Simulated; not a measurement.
## Run report: Si8HO17, molecular dynamics (part 2 of 2)

Si8HO17 (slab, 26 atoms in the cell); DFT PBE-D3(BJ), scalar-relativistic, plane waves, PAW, PAW set soft_1, spin-polarised; cutoff 420 eV, 2×2×1 k-mesh, Fermi–Dirac smearing of 0.02 eV, collinear spins. The structure derives from an entry of the Crystallography Open Database. The input holds or restrains some coordinates. It belongs to a series of runs on one base structure; here: dynamics from the start.

What the program printed, continued
```
md step    39: t =    29.25 fs  T =   304.7 K  F+E_penalty+E_count = -14756.42518571 eV  E_kin = 0.708969 eV  conserved = -14755.82728321 eV  (8 SCF iters, 3 dispersion substeps)
md step    40: t =    30.00 fs  T =   292.8 K  F+E_penalty+E_count = -14756.38909891 eV  E_kin = 0.681276 eV  conserved = -14755.82464100 eV  (8 SCF iters, 3 dispersion substeps)
md step    41: t =    30.75 fs  T =   299.0 K  F+E_penalty+E_count = -14756.39802026 eV  E_kin = 0.695663 eV  conserved = -14755.82504139 eV  (8 SCF iters, 3 dispersion substeps)
md step    42: t =    31.50 fs  T =   321.2 K  F+E_penalty+E_count = -14756.44628167 eV  E_kin = 0.747288 eV  conserved = -14755.82799421 eV  (9 SCF iters, 3 dispersion substeps)
md step    43: t =    32.25 fs  T =   342.7 K  F+E_penalty+E_count = -14756.49096490 eV  E_kin = 0.797290 eV  conserved = -14755.82960232 eV  (9 SCF iters, 3 dispersion substeps)
md step    44: t =    33.00 fs  T =   352.4 K  F+E_penalty+E_count = -14756.50546942 eV  E_kin = 0.819992 eV  conserved = -14755.82881152 eV  (9 SCF iters, 3 dispersion substeps)
md step    45: t =    33.75 fs  T =   353.5 K  F+E_penalty+E_count = -14756.49853640 eV  E_kin = 0.822399 eV  conserved = -14755.82713654 eV  (10 SCF iters, 3 dispersion substeps)
md step    46: t =    34.50 fs  T =   355.6 K  F+E_penalty+E_count = -14756.49450445 eV  E_kin = 0.827408 eV  conserved = -14755.82592996 eV  (10 SCF iters, 3 dispersion substeps)
md step    47: t =    35.25 fs  T =   366.8 K  F+E_penalty+E_count = -14756.51208490 eV  E_kin = 0.853322 eV  conserved = -14755.82570473 eV  (12 SCF iters, 3 dispersion substeps)
md step    48: t =    36.00 fs  T =   388.5 K  F+E_penalty+E_count = -14756.55488159 eV  E_kin = 0.903902 eV  conserved = -14755.82651320 eV  (15 SCF iters, 3 dispersion substeps)
md step    49: t =    36.75 fs  T =   415.4 K  F+E_penalty+E_count = -14756.60988755 eV  E_kin = 0.966537 eV  conserved = -14755.82812798 eV  (10 SCF iters, 3 dispersion substeps)
md step    50: t =    37.50 fs  T =   437.0 K  F+E_penalty+E_count = -14756.65173887 eV  E_kin = 1.016657 eV  conserved = -14755.82973398 eV  (11 SCF iters, 3 dispersion substeps)
md step    51: t =    38.25 fs  T =   443.4 K  F+E_penalty+E_count = -14756.65650507 eV  E_kin = 1.031656 eV  conserved = -14755.82975171 eV  (13 SCF iters, 3 dispersion substeps)
md step    52: t =    39.00 fs  T =   435.4 K  F+E_penalty+E_count = -14756.62511427 eV  E_kin = 1.012935 eV  conserved = -14755.82734579 eV  (15 SCF iters, 3 dispersion substeps)
md step    53: t =    39.75 fs  T =   426.7 K  F+E_penalty+E_count = -14756.59258264 eV  E_kin = 0.992798 eV  conserved = -14755.82504142 eV  (11 SCF iters, 3 dispersion substeps)
md step    54: t =    40.50 fs  T =   429.9 K  F+E_penalty+E_count = -14756.59094753 eV  E_kin = 1.000153 eV  conserved = -14755.82608998 eV  (14 SCF iters, 3 dispersion substeps)
md step    55: t =    41.25 fs  T =   439.5 K  F+E_penalty+E_count = -14756.60581608 eV  E_kin = 1.022623 eV  conserved = -14755.82867482 eV  (12 SCF iters, 3 dispersion substeps)
md step    56: t =    42.00 fs  T =   440.9 K  F+E_penalty+E_count = -14756.59943213 eV  E_kin = 1.025848 eV  conserved = -14755.82935937 eV  (11 SCF iters, 3 dispersion substeps)
md step    57: t =    42.75 fs  T =   428.3 K  F+E_penalty+E_count = -14756.55878865 eV  E_kin = 0.996632 eV  conserved = -14755.82805914 eV  (11 SCF iters, 3 dispersion substeps)
md step    58: t =    43.50 fs  T =   408.4 K  F+E_penalty+E_count = -14756.50089899 eV  E_kin = 0.950137 eV  conserved = -14755.82637368 eV  (12 SCF iters, 3 dispersion substeps)
md step    59: t =    44.25 fs  T =   391.2 K  F+E_penalty+E_count = -14756.45079167 eV  E_kin = 0.910299 eV  conserved = -14755.82534335 eV  (11 SCF iters, 3 dispersion substeps)
md step    60: t =    45.00 fs  T =   383.8 K  F+E_penalty+E_count = -14756.42459364 eV  E_kin = 0.893079 eV  conserved = -14755.82528051 eV  (11 SCF iters, 3 dispersion substeps)
md step    61: t =    45.75 fs  T =   386.7 K  F+E_penalty+E_count = -14756.42333873 eV  E_kin = 0.899717 eV  conserved = -14755.82620180 eV  (10 SCF iters, 3 dispersion substeps)
md step    62: t =    46.50 fs  T =   393.8 K  F+E_penalty+E_count = -14756.43254970 eV  E_kin = 0.916140 eV  conserved = -14755.82785765 eV  (9 SCF iters, 3 dispersion substeps)
md step    63: t =    47.25 fs  T =   394.7 K  F+E_penalty+E_count = -14756.42732015 eV  E_kin = 0.918378 eV  conserved = -14755.82927345 eV  (12 SCF iters, 3 dispersion substeps)
md step    64: t =    48.00 fs  T =   382.0 K  F+E_penalty+E_count = -14756.38854429 eV  E_kin = 0.888844 eV  conserved = -14755.82869984 eV  (12 SCF iters, 3 dispersion substeps)
md step    65: t =    48.75 fs  T =   360.8 K  F+E_penalty+E_count = -14756.32802309 eV  E_kin = 0.839480 eV  conserved = -14755.82575042 eV  (10 SCF iters, 3 dispersion substeps)
preconditioner: auto → Resta (q_TF=auto, 2.175 Å⁻¹)  ε∞=2.5  [insula
[...]
md step   260: t =   195.00 fs  T =   911.8 K  F+E_penalty+E_count = -14756.57279132 eV  E_kin = 2.121353 eV  conserved = -14755.84347484 eV  (18 SCF iters, 3 dispersion substeps)
```

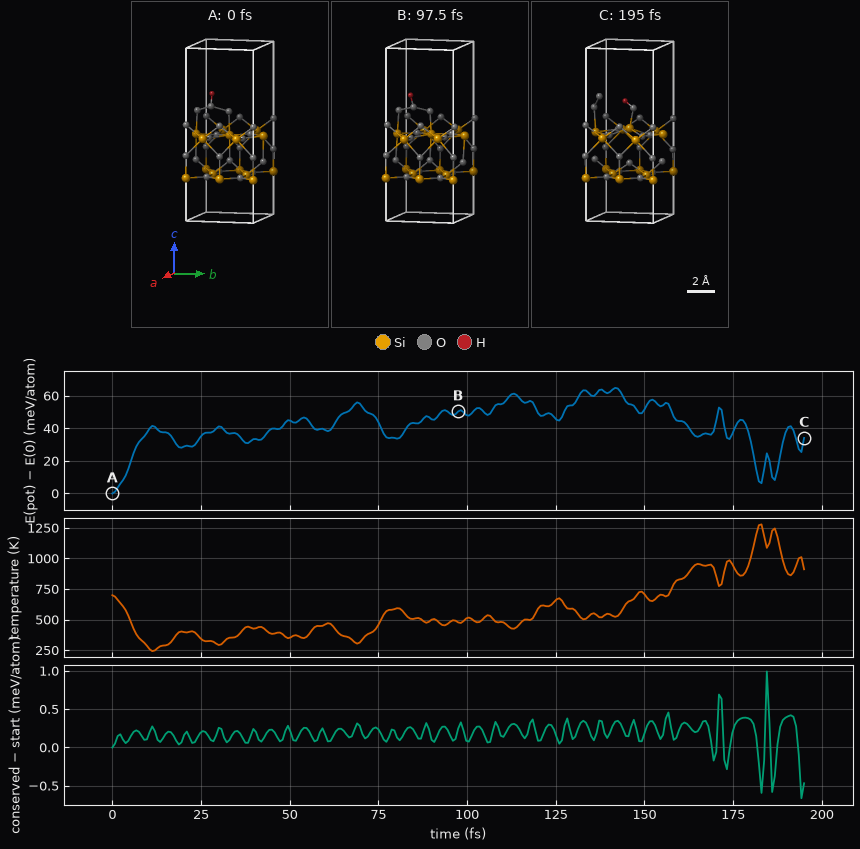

Figure 1. Frames of the molecular dynamics (ball-and-stick, simulation cell, with the vacuum cut short, seen slightly off an axis) above the curves, on which the letters mark them. The trajectory kept here has 261 frames over 195 fs. The temperature starts at 700 K, ranges from 243 to 1279 K and averages 719 K over the second half. The potential energy ends 34.1 meV/atom above its first value. The conserved quantity stays within 1.7 meV/atom. With the common drift removed, the root-mean-square displacement is 0.40 Å, and O25 has moved furthest (1.23 Å).

```
SCF converged after 18 iterations
Magnetization: 0.0000 μB (67.5000 up, 67.5000 down)
Absolute magnetization: 0.0000 μB (∫|ρ↑−ρ↓|)
Spin contamination: 0.0000 ħ² per cell (⟨S²⟩ above its minimum at these occupations)
Per-site moments (μB) at R_I (Å): [(0.0, 0.7060507344149656), (0.0, 0.6668793643338135), (0.0, 0.7060507344149656), (0.0, 0.7239780185188845), (0.0, 0.6956713773334656), (0.0, 0.7239780185188847), (0.0, 0.7205184173178433), (0.0, 0.6742260171714911), (0.0, 0.570301373478002), (0.0, 0.6996507957713854), (0.0, 0.6742260171714911), (0.0, 0.7494144704385507), (0.0, 0.7194624226715167), (0.0, 0.6666431348032397), (0.0, 0.7194624226715167), (0.0, 0.7239780185188845), (0.0, 0.6666431348032397), (0.0, 0.7239780185188847), (0.0, 0.6667538448578235), (0.0, 0.6772809844927986), (0.0, 0.3676542350843475), (0.0, 0.7079599805704322), (0.0, 0.6772809844927986), (0.0, 0.7091789842390087), (0.0, 0.570301373478002), (0.0, 0.3676542350843475)]
Free energy (F): -14756.572791 eV
Harris-Foulkes:  -14756.572791 eV  (|F-HF|=8.41e-8)
Internal energy: -14756.550686 eV  (E = F + TS)
E sigma→0 (E₀):  -14756.561739 eV
Entropy (-TS):   -0.022105 eV (-0.850 meV/atom)
Fermi energy:    0.908620 eV
--- Per-component energies (eV) ---
  E_band       = -1125.248380
  E_kinetic    = 3294.195892
  E_local      = -58770.056730  (includes V_loc(G=0)·N_el)
  E_nonlocal   = 1057.964444
  E_hartree    = 28009.944359
  E_xc         = -1690.265147
  E_vxc        = -1965.531004  (∫ρ·V_xc dr)
  E_paw        = -6867.755402  (= ΣΔE_a)
  E_vpaw       = -761.710069  (= ΣTr[D̂ρ^β])
  E_aug_tail   = 0.012253  (compensation charges beyond the density's cutoff)
  E_ewald      = 20213.319253
  E_disp       = -3.909608  (pairwise vdW)
  E_smearing   = -0.022105  (= −TS)
  E_closure    = 0.000000  (closes the sum)
  Σ components = -14756.572791   (vs F -14756.572791, Δ=0.00e0)
--- Forces (eV/Å), atoms counted from 1 ---
  atom   1  Si     0.11476485    -0.09716910     5.84996924
  atom   2  Si     0.11247043    -3.16763997    -0.06887266
  atom   3  O     -0.97700896     0.66359449     0.97505484
  atom   4  O     -1.14456813     0.09153719    -3.15132810
  atom   5  O     -0.58133957     2.08470737     0.27712629
  atom   6  O      1.67808850    -0.18863701    -3.08410342
  atom   7  Si    -0.23566141     0.80594350    -0.19542025
  atom   8  Si     0.70211743     0.77284033     0.29597179
  atom   9  O      1.96082993     2.33353854     2.30456062
  atom  10  O      2.12474250    -1.06393207    -0.46128803
  atom  11  O     -1.06971227    -1.30795718    -0.08836523
  atom  12  O      1.35775726    -0.91267805    -1.51824061
  atom  13  Si     0.05993550     0.08646787     6.55211018
  atom  14  Si     0.00692509     2.23807194    -0.48664194
  atom  15  O     -0.31650095    -0.49682320    -0.77845326
  atom  16  O     -1.21489665    -0.28909365    -3.39113741
  atom  17  O     -0.41867141    -0.49690531     0.95806868
  atom  18  O      1.77062637    -0.02505601    -3.33394842
  atom  19  Si    -1.88310069    -0.39057151    -1.01991970
  atom  20  Si    -0.81868299     0.68654944     0.85276142
  atom  21  O      1.11543122     2.55790648    -2.37662091
  atom  22  O     -2.02169086     1.31714226    -1.02748027
  atom  23  O     -0.26885391     0.05705579     1.53391861
  atom  24  O      3.16721077     0.08047553     0.57714079
  atom  25  O     -1.94832308    -1.10131897    -2.76294736
  atom  26  H     -1.27208099    -4.23823198     3.56800207
  max |Σ_I F_I| component: 1.92e-4 eV/Å
--- MD trajectory: 260 steps, t = 0.0 → 195.0 fs ---
  final state: T = 911.8 K   F+E_penalty+E_count = -14756.57279132 eV   E_kin = 2.121353 eV
  conserved energy: peak-to-peak 4.303e-2 eV (1.655e-3 eV/atom) over 195.0 fs
```

Trajectory as extended XYZ (Å, eV, eV/Å), 4 of the 261 frames kept, from step=0 to step=260
```
26
Lattice="5.8926 0.0000 0.0000 0.0000 5.3290 0.0000 0.0000 0.0000 16.7500" Properties=species:S:1:pos:R:3:forces:R:3 step=0 time_fs=0.0 energy=-14757.46001 temperature=700.0
Si    0.0000    0.0000    1.0000    0.0368  -0.0545   6.5329
Si    2.9463    1.3322    1.0000   -0.0477   0.0123  -0.5845
O     0.0075   -0.0075    2.7358    0.0029  -0.0012   0.0042
O     1.1426    1.3322    1.0000   -1.7113   0.0042  -2.9246
O     2.9425   -0.0071    2.0924   -0.0010   0.0012   0.0089
O     4.7500    1.3322    1.0000    1.6809   0.0040  -2.8438
Si    2.9507    0.0073    4.0613   -0.0002   0.0006  -0.0287
Si    0.0146    1.3321    4.0653   -0.0090  -0.0018  -0.0002
O     2.8737    0.0822    5.8720    0.0038   0.0129   0.0028
O     4.0731    1.3315    3.9234    0.0018   0.0009  -0.0158
O     5.8797    0.0099    5.0938    0.0002   0.0011  -0.0014
O     1.8174    1.3317    3.9018    0.0076  -0.0008   0.0029
Si    0.0000    2.6645    1.0000    0.0367   0.0541   6.5154
Si    2.9463    3.9968    1.0000    0.0018  -0.0112  -0.7498
O     0.0074    2.6719    2.7357    0.0035   0.0018   0.0063
O     1.1426    3.9968    1.0000   -1.6731  -0.0043  -2.9945
O     2.9424    2.6719    2.0973   -0.0009  -0.0019  -0.0112
O     4.7500    3.9968    1.0000    1.6751  -0.0040  -2.9472
Si    2.9511    2.6572    4.0455   -0.0027  -0.0019   0.0326
Si   -0.0155    3.9970    4.0984   -0.0027   0.0004  -0.0113
O     2.8707    2.5810    5.8667   -0.0054   0.0043  -0.0009
O     4.0688    3.9972    3.9600    0.0102  -0.0001  -0.0059
O     5.8795    2.6547    5.0932    0.0000  -0.0013   0.0038
O     1.8355    3.9969    4.0449   -0.0064   0.0003  -0.0044
O     3.5414    1.3432    6.3012    0.0062  -0.0247  -0.0005
H     3.2245    1.3371    7.2347   -0.0072   0.0098   0.0152
26
Lattice="5.8926 0.0000 0.0000 0.0000 5.3290 0.0000 0.0000 0.0000 16.7500" Properties=species:S:1:pos:R:3:forces:R:3 step=87 time_fs=65.2 energy=-14756.17654 temperature=365.6
Si    0.0000    0.0000    1.0000    0.4235  -0.0672   6.1363
Si    2.9463    1.3322    1.0000   -0.4682  -0.3449  -0.1081
O     0.0721    0.0415    2.7128   -0.2145  -0.3172   0.8825
O     1.1426    1.3322    1.0000   -1.8409   0.3053  -3.3832
O     2.7997   -0.0146    2.1374    1.3862   0.6754  -0.9400
O     4.7500    1.3322    1.0000    1.2947  -0.0452  -2.5578
Si    3.0318    0.0985    4.0355   -0.8909   0.3114   0.2494
Si    0.1016    1.4799    4.0620   -0.1415   0.3524  -0.5127
O     3.0384    0.2005    5.8587    0.2049  -0.2848  -1.2421
O     4.1290    1.4385    3.8149    0.7241  -0.7161   0.5118
O     6.0514    0.1720    5.0960   -1.1722  -0.3380  -0.5113
O     1.9164    1.5166    3.8023   -1.4373  -1.7996   1.6199
Si    0.0000    2.6645    1.0000    0.3904   0.0901   6.4490
Si    2.9463    3.9968    1.0000   -0.2986   1.1515  -0.9383
O     0.0359    2.7016    2.7218    0.2182   0.3312  -0.0882
O     1.1426    3.9968    1.0000   -1.9506  -0.0137  -3.5358
O     2.8954    2.7227    2.0682    0.5641  -0.8050  -0.3569
O     4.7500    3.9968    1.0000    1.4348   0.3133  -2.7255
Si    3.0098    2.7746    3.9993   -0.1759  -0.6333   0.1951
Si    0.0349    4.1487    4.0848    0.3776  -0.2846  -0.1411
O     3.0904    2.7576    5.8543    0.4962  -1.1493   0.2208
O     4.0878    4.0315    3.7904    1.6744   2.1047   0.9574
O     5.9183    2.8129    5.0814   -0.1652  -0.3449   0.0508
O     1.8662    4.0695    4.1375    0.7564   0.7729  -0.5322
O     3.9009    1.6343    6.2005   -1.9860  -0.5723   1.4227
H     3.4663    1.2145    7.0712    0.7963   1.3079  -1.1228
26
Lattice="5.8926 0.0000 0.0000 0.0000 5.3290 0.0000 0.0000 0.0000 16.7500" Properties=species:S:1:pos:R:3:forces:R:3 step=173 time_fs=129.8 energy=-14756.05291 temperature=590.4
Si    0.0000    0.0000    1.0000    0.4661  -0.0116   7.2549
Si    2.9463    1.3322    1.0000   -0.1941   0.2530  -0.0429
O     0.0939    0.0080    2.7820   -0.1303   0.4065  -0.7189
O     1.1426    1.3322    1.0000   -1.7700   0.0805  -3.4209
O     2.8998    0.0805    2.1088    0.8339  -1.6917  -1.3016
O     4.7500    1.3322    1.0000    1.6409   0.0602  -2.6746
Si    3.1494    0.1460    4.2543   -0.0996  -1.7609  -0.0210
Si    0.1749    1.4593    4.1419   -0.9792  -0.6294  -0.2772
O     3.1174    0.1505    6.1244   -0.3613  -0.8751  -1.9279
O     4.2007    1.4138    3.9918   -0.0412   1.3721   0.4625
O     6.0457    0.1126    5.1611   -0.2334   1.0696   0.2070
O     1.9622    1.3814    3.9786   -0.7980   0.2572   0.1842
Si    0.0000    2.6645    1.0000    0.4457  -0.0232   6.8873
Si    2.9463    3.9968    1.0000   -0.2026   1.2440   0.2865
O     0.0997    2.6914    2.7535    0.0617  -0.0042   0.3409
O     1.1426    3.9968    1.0000   -1.6174   0.2025  -3.3380
O     2.9190    2.6893    2.0616    0.4328   0.2019   0.6480
O     4.7500    3.9968    1.0000    1.5445   0.1752  -2.6075
Si    2.9389    2.7455    4.1527    2.4158   1.8817   1.9127
Si    0.1516    4.1373    4.1560   -1.0597  -0.2678  -0.4100
O     2.8036    2.8583    5.9493    0.5623  -0.7314  -0.8881
O     4.1921    4.1204    4.0701   -0.0983  -0.9060  -0.4274
O     6.1063    2.7861    5.1571   -0.3205  -0.0228  -0.6204
O     1.9685    4.2242    4.0690   -0.3154  -1.8645  -0.0339
O     3.7456    1.2805    6.5905   -0.1029   0.4581  -0.5906
H     3.2957    1.1791    7.4405   -0.0799   1.1261   1.1167
26
Lattice="5.8926 0.0000 0.0000 0.0000 5.3290 0.0000 0.0000 0.0000 16.7500" Properties=species:S:1:pos:R:3:forces:R:3 step=260 time_fs=195.0 energy=-14756.57279 temperature=911.8
Si    0.0000    0.0000    1.0000    0.1148  -0.0972   5.8500
Si    2.9463    1.3322    1.0000    0.1125  -3.1676  -0.0689
O     0.1134   -0.0223    2.7077   -0.9770   0.6636   0.9751
O     1.1426    1.3322    1.0000   -1.1446   0.0915  -3.1513
O     3.0119   -0.0766    2.1239   -0.5813   2.0847   0.2771
O     4.7500    1.3322    1.0000    1.6781  -0.1886  -3.0841
Si    2.8923   -0.0343    4.1877   -0.2357   0.8059  -0.1954
Si   -0.0023    1.3082    4.1022    0.7021   0.7728   0.2960
O     2.5488   -0.2603    6.0690    1.9608   2.3335   2.3046
O     3.9827    1.3325    4.1244    2.1247  -1.0639  -0.4613
O     5.9938    0.0065    5.0853   -1.0697  -1.3080  -0.0884
O     1.8182    1.4235    4.3352    1.3578  -0.9127  -1.5182
Si    0.0000    2.6645    1.0000    0.0599   0.0865   6.5521
Si    2.9463    3.9968    1.0000    0.0069   2.2381  -0.4866
O     0.0229    2.6610    2.7440   -0.3165  -0.4968  -0.7785
O     1.1426    3.9968    1.0000   -1.2149  -0.2891  -3.3911
O     2.9948    2.6648    1.9140   -0.4187  -0.4969   0.9581
O     4.7500    3.9968    1.0000    1.7706  -0.0251  -3.3339
Si    3.0965    2.7017    4.5901   -1.8831  -0.3906  -1.0199
Si    0.0783    3.9689    4.0506   -0.8187   0.6865   0.8528
O     3.1787    3.0249    6.1717    1.1154   2.5579  -2.3766
O     4.1416    3.9828    4.1297   -2.0217   1.3171  -1.0275
O     5.8614    2.6593    5.0349   -0.2689   0.0571   1.5339
O     1.7952    3.9544    3.9624    3.1672   0.0805   0.5771
O     3.3390    0.3669    7.0143   -1.9483  -1.1013  -2.7629
H     2.9944    2.3125    6.6745   -1.2721  -4.2382   3.5680
```

Key numbers

| quantity | value |
| --- | --- |
| outcome | finished |
| mean temperature over the second half | 719 K |
| trajectory | 260 steps, 195 fs |
| ensemble | nvt_nose_hoover |
| temperature in the input | 700.0 K |
| time step | 0.75 fs |
| electrons treated | 135 |
| potential energy (free energy of the electrons) (last step) | −14756.5728 eV |
| Fermi energy (last step) | 0.909 eV |
| net moment of the cell (last step) | 0.00 μB |
| integrated absolute moment (last step) | 0.00 μB |
| largest force (length of the vector) (last step), held atoms and coordinates included | 6.553 eV/Å |
| wall time | 25 min (CPU time 49 min) |
| peak memory | 0.99 GiB |

The program warns: spin is on but no starting moments are given. The k-point mesh may be coarse for a cell of this size, so the results may not be converged. So short a trajectory is not equilibrated.

Hardware: 2 threads of Arm Neoverse V2. The host was shared, and the program was a development build.
